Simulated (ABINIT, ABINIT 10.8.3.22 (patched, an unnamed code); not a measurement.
# BP (P6_3mc): G0W0 on several meshes in ABINIT

How does the mesh move the gap of BP (P6_3mc)?

Calculated with ABINIT 10.8.3.22 (patched build); LDA and many-body steps on it, plane waves.

## 1. The starting structure

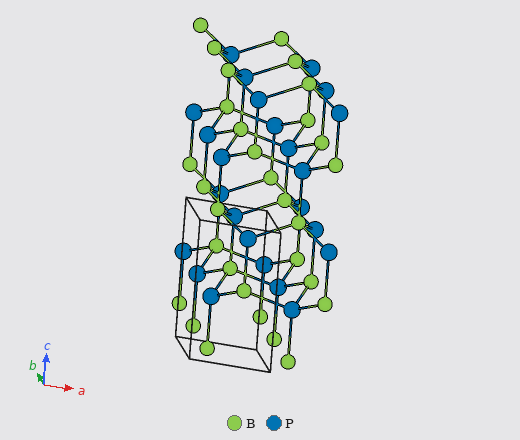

Start, viewed slightly off an axis; boron green, phosphorus blue. 2×3×2 cells are drawn. Some periodic images of atoms are drawn too.

The cell and positions are those that the Materials Project relaxed with its own functionals (PBE, PBE+U or r2SCAN), kept fixed. This is not the form that BP usually takes at ambient conditions.

## 2. Empty states on the mesh, 3×3×2 mesh, 123 bands

This step: ABINIT 10.8.3.22 (patched build); DFT, LDA, plane waves, norm-conserving pseudopotentials.

The sums over transitions need many empty states on a uniform mesh; this step solves for them.

run.abi

```
acell 3*1.0 Angstrom
rprim 
  3.188315636131 0.000000000018 0.000000000000
  -1.594157818081 2.761162336164 0.000000000000
  0.000000000000 0.000000000000 5.290073530000
ntypat 2
znucl 5 15
natom 4
typat 1 1 2 2
xred 
  0.666666666667 0.333333333333 0.500407340000
  0.333333333333 0.666666666667 0.000407340000
  0.666666666667 0.333333333333 0.874592660000
  0.333333333333 0.666666666667 0.374592660000
pp_dirpath "pseudos"
pseudos "B.upf, P.upf"
ecut 34
ngkpt 3 3 2
nshiftk 1
shiftk 0 0 0
kptopt 1
chksymbreak 0
iscf -2
irdden 1
istwfk *1
nband 123
nbdbuf 10
tolwfr 1e-09
nstep 60
prtvol 0
indata_prefix "in"
outdata_prefix "out"
tmpdata_prefix "tmp"
```

On the command line:

```bash
$ abinit run.abi > log
```

Numbers of over 12 decimals in the logs are rounded to 6 here.

The program printed:

```text
.Version 10.8.3.22 of ABINIT. v10.8.2 released Aug 2026.

 Symmetries : space group P6_3 m c (#186); Bravais hP (primitive hexag.)
[... echo of the input left out ...]
== DATASET  1 ==================================================================
-   mpi_nproc: 1, omp_nthreads: -1 (-1 if OMP is not activated)

--- !DatasetInfo
iteration_state: {dtset: 1, }
dimensions: {natom: 4, nkpt: 6, mband: 123, nsppol: 1, nspinor: 1, nspden: 1, mpw: 2994, }
cutoff_energies: {ecut:  34.0, pawecutdg:  -1.0, }
[...]
3.23620    3.23620    3.24176    3.32329    3.32329    3.35372    3.35372    3.40668
   3.40668    3.42936    3.43548    3.44565    3.48049    3.48049    3.56261    3.57051
   3.57104    3.59598    3.60025
 prteigrs : prtvol=0 or 1, do not print more k-points.

== END DATASET(S) ==============================================================
================================================================================

 -outvars: echo values of variables after computation  --------
            nband         123
             nkpt           6
          spgroup         186
 [... the other variables as echoed above ...]

 Calculation completed.
```

It took 50 s on 1 MPI rank of Intel Xeon 6975P-C (Granite Rapids), shared host; peak memory 0.1 GiB.

This step gave:

| Property | Result |
| --- | --- |
| gap | 0.9249 eV |
| k of the valence top | 0, 0, 0 |
| k of the conduction bottom | 0.3333, 0.3333, 0 |
| least direct gap | 2.730 eV |
| k points computed | 6 |
| lowest point of the top converged band, above the valence top | 79.1215 eV |

On this mesh the gap is 0.925 eV.

The density comes from a self-consistent run that is not shown.

## 3. Screening, 3×3×2 mesh, 51 bands, screening to 114.3 eV

The RPA dielectric matrix is built and inverted for each q.

This step: RPA screening on LDA, plane waves, norm-conserving pseudopotentials.

Changes to run.abi since step 2:

```diff
@@ -22,10 +22,11 @@
 chksymbreak 0
-iscf -2
-irdden 1
 istwfk *1
-nband 123
-nbdbuf 10
-tolwfr 1e-09
-nstep 60
-prtvol 0
+occopt 1
+irdwfk 1
+optdriver 3
+nband 51
+ecuteps 4.2
+inclvkb 2
+awtr 1
+symchi 1
 indata_prefix "in"
```

On the command line:

```bash
$ abinit run.abi > log
```

The program printed:

```text
.Version 10.8.3.22 of ABINIT. v10.8.2 released Aug 2026.

 Symmetries : space group P6_3 m c (#186); Bravais hP (primitive hexag.)
[... echo of the input left out ...]
== DATASET  1 ==================================================================
-   mpi_nproc: 1, omp_nthreads: -1 (-1 if OMP is not activated)

--- !DatasetInfo
iteration_state: {dtset: 1, }
dimensions: {natom: 4, nkpt: 6, mband: 51, nsppol: 1, nspinor: 1, nspden: 1, mpw: 2994, }
cutoff_energies: {ecut:  34.0, pawecutdg:  -1.0, }
electrons: {nelect:   1.60000000E+01, charge:   0.00000000E+00, occopt:   1.00000000E+00, tsmear:   1.00000000E-02, }

 SCREENING: Calculation of the susceptibility and dielectric matrices

 Based on a program developped by R.W. Godby, V. Olevano, G. Onida, and L. Reining.
 Incorporated in ABINIT by V. Olevano, G.-M. Rignanese, and M. Torrent.
.Using double precision arithmetic ; gwpc =  8

[... cell and pseudopotentials left out ...]
--------------------------------------------------------------------------------

 ==== K-mesh for the wavefunctions ====
 Number of points in the irreducible wedge :     6
[... list of points left out ...]
 Together with 12 symmetry operations and time-reversal symmetry
 yields    18 points in the full Brillouin Zone.

 ==== Q-mesh for the screening function ====
 Number of points in the irreducible wedge :     6
[... list of points left out ...]
 Together with 12 symmetry operations and time-reversal symmetry
 yields    18 points in the full Brillouin Zone.

 setmesh: FFT mesh size selected  =    20x   20x   36
          total number of points  =        14400

 vcoul_init : cutoff-mode = AUXILIARY_FUNCTION
 q-points for optical limit:   1
     1)      0.000010    0.000020    0.000030

- screening: taking advantage of time-reversal symmetry
- Maximum band index for partially occupied states nbvw = 8
- Remaining bands to be divided among processors   nbcw = 43
- Number of bands treated by each node ~43

 Number of electrons calculated from density =   16.0000; Expected =   16.0000
 average of density, n =  0.050911
 r_s =    1.6738
 omega_plasma =   21.7651 [eV]

 calculating chi0 at frequencies [eV] :
  1    0.000000E+00    0.000000E+00
  2    0.000000E+00    2.176506E+01

--------------------------------------------------------------------------------
  q-point number  1        q = ( 0.000000, 0.000000, 0.000000) [r.l.u.]
--------------------------------------------------------------------------------
[... chi0 elements left out ...]
 For q-point:  0.000010 0.000020 0.000030
  dielectric constant =  12.9209
  dielectric constant without local fields =  14.2833

  Average fulfillment of the sum rule on Im[epsilon] for q-point    1 :     65.77  [%]
[... wings left out ...]
  q-point number  2        q = ( 0.333333, 0.000000, 0.000000) [r.l.u.]
--------------------------------------------------------------------------------
[... chi0 elements left out ...]
  Average fulfillment of the sum rule on Im[epsilon] for q-point    2 :     73.97  [%]

 [... 4 further q-points ...]
```

It took 7.6 s on 1 MPI rank; peak memory 0.15 GiB.

Numbers from this step:

```
ε∞ with local fields, on this mesh, along the program's q direction : 12.92
the same without local fields                                       : 14.28
plasma frequency                                                    : 21.77 eV
plane waves in the screening matrix                                 : 135
```

Local fields lower ε∞ by 10 %. On a Γ-centred mesh this coarse the value itself is usually too large, while a short band sum pulls it down.

## 4. 3×3×2

The self-energy is evaluated for the states that the input lists, and the levels follow from it, in one-shot runs by the linearised quasiparticle equation.

This step: G0W0 on LDA, plane waves, norm-conserving pseudopotentials.

Changes to run.abi since step 3:

```diff
@@ -25,8 +25,17 @@
 irdwfk 1
-optdriver 3
+optdriver 4
 nband 51
+gwcalctyp 0
+ecutsigx 34
+symsigma 1
+nkptgw 2
+kptgw 
+  0.0000000000 0.0000000000 0.0000000000
+  0.3333333333 0.3333333333 0.0000000000
+bdgw 
+  7 10
+  6 11
 ecuteps 4.2
-inclvkb 2
-awtr 1
-symchi 1
+irdscr 1
+ppmodel 1
 indata_prefix "in"
```

On the command line:

```bash
$ abinit run.abi > log
```

The program printed:

```text
.Version 10.8.3.22 of ABINIT. v10.8.2 released Aug 2026.

 Symmetries : space group P6_3 m c (#186); Bravais hP (primitive hexag.)
[... echo of the input left out ...]
== DATASET  1 ==================================================================
-   mpi_nproc: 1, omp_nthreads: -1 (-1 if OMP is not activated)

--- !DatasetInfo
iteration_state: {dtset: 1, }
dimensions: {natom: 4, nkpt: 6, mband: 51, nsppol: 1, nspinor: 1, nspden: 1, mpw: 2994, }
cutoff_energies: {ecut:  34.0, pawecutdg:  -1.0, }
electrons: {nelect:   1.60000000E+01, charge:   0.00000000E+00, occopt:   1.00000000E+00, tsmear:   1.00000000E-02, }

 SIGMA: Calculation of the GW corrections

 Based on a program developped by R.W. Godby, V. Olevano, G. Onida, and L. Reining.
 Incorporated in ABINIT by V. Olevano, G.-M. Rignanese, and M. Torrent.
.Using double precision arithmetic ; gwpc =  8

[... cell and pseudopotentials left out ...]
--------------------------------------------------------------------------------

 ==== K-mesh for the wavefunctions ====
 Number of points in the irreducible wedge :     6
[... list of points left out ...]
 Together with 12 symmetry operations and time-reversal symmetry
 yields    18 points in the full Brillouin Zone.

 ==== Q-mesh for screening function ====
 Number of points in the irreducible wedge :     6
[... list of points left out ...]
 Together with 12 symmetry operations and time-reversal symmetry
 yields    18 points in the full Brillouin Zone.

 vcoul_init : cutoff-mode = AUXILIARY_FUNCTION
 q-points for optical limit:   1
     1)      0.000010    0.000020    0.000030
 setmesh: FFT mesh size selected  =    27x   27x   54
          total number of points  =        39366

 Number of electrons calculated from density =   16.0000; Expected =   16.0000
 average of density, n =  0.050911
 r_s =    1.6738
 omega_plasma =   21.7651 [eV]

 === KS Band Gaps ===
  >>>> For spin  1
   Minimum direct gap =   2.7295 [eV], located at k-point      :   0.0000  0.0000  0.0000
   Fundamental gap    =   0.9250 [eV], Top of valence bands at :   0.0000  0.0000  0.0000
                                       Bottom of conduction at :   0.3333  0.3333  0.0000
 SIGMA fundamental parameters:
 PLASMON POLE MODEL  1
 number of plane-waves for SigmaX                 2973
 number of plane-waves for SigmaC and W            135
 number of plane-waves for wavefunctions          2973
 number of bands                                    51
 number of independent spin polarizations            1
 number of spinorial components                      1
 number of k-points in IBZ                           6
 number of q-points in IBZ                           6
 number of symmetry operations                      12
 number of k-points in BZ                           18
 number of q-points in BZ                           18
 number of frequencies for dSigma/dE                 9
 frequency step for dSigma/dE [eV]                0.25
 number of omega for Sigma on real axis              0
 max omega for Sigma on real axis  [eV]           0.00
 zcut for avoiding poles [eV]                     0.10

 EPSILON^-1 parameters (SCR file):
 dimension of the eps^-1 matrix on file            135
 dimension of the eps^-1 matrix used               135
 number of plane-waves for wavefunctions          2973
 number of bands                                    51
 number of q-points in IBZ                           6
 number of frequencies                               2
 number of real frequencies                          1
 number of imag frequencies                          1

 matrix elements of self-energy operator (all in [eV])

 Perturbative Calculation

--- !SelfEnergy_ee
iteration_state: {dtset: 1, }
kpoint     : [   0.000,    0.000,    0.000, ]
spin       : 1
KS_gap     :    2.730
QP_gap     :    3.547
Delta_QP_KS:    0.817
data: !SigmaeeData |
     Band     E0 <VxcDFT>   SigX SigC(E0)      Z dSigC/dE  Sig(E)    E-E0       E
        7   7.603 -13.385 -15.355   1.987   0.797  -0.255 -13.371   0.014   7.617
        8   7.603 -13.385 -15.355   1.987   0.797  -0.255 -13.371   0.014   7.617
        9  10.332 -11.841  -6.800  -4.003   0.801  -0.249 -11.009   0.831  11.164
       10  10.332 -11.841  -6.800  -4.003   0.801  -0.249 -11.009   0.831  11.164

--- !SelfEnergy_ee
iteration_state: {dtset: 1, }
kpoint     : [   0.333,    0.333,    0.000, ]
spin       : 1
KS_gap     :    5.738
QP_gap     :    6.642
Delta_QP_KS:    0.903
data: !SigmaeeData |
     Band     E0 <VxcDFT>   SigX SigC(E0)      Z dSigC/dE  Sig(E)    E-E0       E
        6   2.580 -12.132 -15.354   3.015   0.774  -0.291 -12.293  -0.160   2.419
        7   2.580 -12.132 -15.354   3.015   0.774  -0.291 -12.293  -0.160   2.419
        8   2.790 -12.129 -15.324   2.949   0.778  -0.285 -12.321  -0.191   2.598
        9   8.528 -10.277  -5.701  -3.706   0.818  -0.222  -9.565   0.712   9.240
       10  14.875 -12.471  -5.829  -5.265   0.775  -0.290 -11.404   1.068  15.943
       11  14.875 -12.471  -5.829  -5.265   0.775  -0.290 -11.404   1.068  15.943

== END DATASET(S) ==============================================================
================================================================================

 -outvars: echo values of variables after computation  --------
           etotal      0.0000000000E+00
            nband          51
             nkpt           6
          spgroup         186
 [... the other variables as echoed above ...]

 Calculation completed.
```

Run time: 4.8 s. Hardware: 1 MPI rank; peak memory 0.15 GiB.

Numbers from this step:

- G0W0 gap on the points computed: 1.623 eV
- starting gap on the mesh: 0.9249 eV
- k of the valence top: 0, 0, 0
- k of the conduction bottom: 0.3333, 0.3333, 0
- Z at the valence top: 0.797
- Z at the conduction bottom: 0.818
- least direct G0W0 gap on the computed points: 3.547 eV

The gap on the mesh goes from 0.92 eV to 1.62 eV, a correction of +0.70 eV.

## 5. Empty states on the mesh, 6×6×4 mesh, 55 bands

This step: DFT, LDA, plane waves, norm-conserving pseudopotentials.

Changes to run.abi since step 4:

```diff
@@ -17,3 +17,3 @@
 ecut 34
-ngkpt 3 3 2
+ngkpt 6 6 4
 nshiftk 1
@@ -22,20 +22,10 @@
 chksymbreak 0
+iscf -2
+irdden 1
 istwfk *1
-occopt 1
-irdwfk 1
-optdriver 4
-nband 51
-gwcalctyp 0
-ecutsigx 34
-symsigma 1
-nkptgw 2
-kptgw 
-  0.0000000000 0.0000000000 0.0000000000
-  0.3333333333 0.3333333333 0.0000000000
-bdgw 
-  7 10
-  6 11
-ecuteps 4.2
-irdscr 1
-ppmodel 1
+nband 55
+nbdbuf 4
+tolwfr 1e-09
+nstep 60
+prtvol 0
 indata_prefix "in"
```

On the command line:

```bash
$ abinit run.abi > log
```

The program printed:

```text
.Version 10.8.3.22 of ABINIT. v10.8.2 released Aug 2026.

 Symmetries : space group P6_3 m c (#186); Bravais hP (primitive hexag.)
[... echo of the input left out ...]
== DATASET  1 ==================================================================
-   mpi_nproc: 1, omp_nthreads: -1 (-1 if OMP is not activated)

--- !DatasetInfo
iteration_state: {dtset: 1, }
dimensions: {natom: 4, nkpt: 21, mband: 55, nsppol: 1, nspinor: 1, nspden: 1, mpw: 2997, }
cutoff_energies: {ecut:  34.0, pawecutdg:  -1.0, }
[...]
1.27100    1.28849    1.29975    1.43748    1.47428    1.49343    1.49343    1.51991
   1.53774    1.53774    1.65910    1.65910    1.72045    1.72045    1.83988    1.83988
   1.87549    1.87637    1.97467    1.99807    1.99807    2.07131    2.07202
 prteigrs : prtvol=0 or 1, do not print more k-points.

== END DATASET(S) ==============================================================
================================================================================

 -outvars: echo values of variables after computation  --------
            nband          55
             nkpt          21
          spgroup         186
 [... the other variables as echoed above ...]

 Calculation completed.
```

Wall time 50 s (1 MPI rank); peak memory 0.11 GiB.

Numbers from this step:

```yaml
gap: 0.9249 eV
k_of_the_valence_top: 0, 0, 0
k_of_the_conduction_bottom: 0.3333, 0.3333, 0
least_direct_gap: 2.730 eV
k_points_computed: 21
lowest_point_of_the_top_converged_band_above_the_valence_top: 40.26 eV
```

On this mesh the gap is 0.925 eV.

(Part 1 of 2 ends here.)

[Paths, hosts, dates, memory and timing lines, banners, echoed tables and standing remarks are left out of the program output.]

[Logs are printed without paths, hosts, clocks, repeated set-up lines and the standing remarks that a program may print on its own settings, such as how far it seeks lower states.]

[Runs of the session that timed out or met a known fault of the program may be left out.]

[Hosts, paths, dates, database ids (printed as entryN), source tags and the programs' standing remarks are cut or masked in the printed files.]

[G0W0 gaps are taken among the corrected bands and points alone; a level outside them can change the order at an edge.]

[Where the unnamed code stands beside ABINIT at settings called matched, ABINIT's density can come from a denser mesh and the files from another edition; pairs whose starting gaps differed by over 0.03 eV were left out, so agreement reads better than it is.]
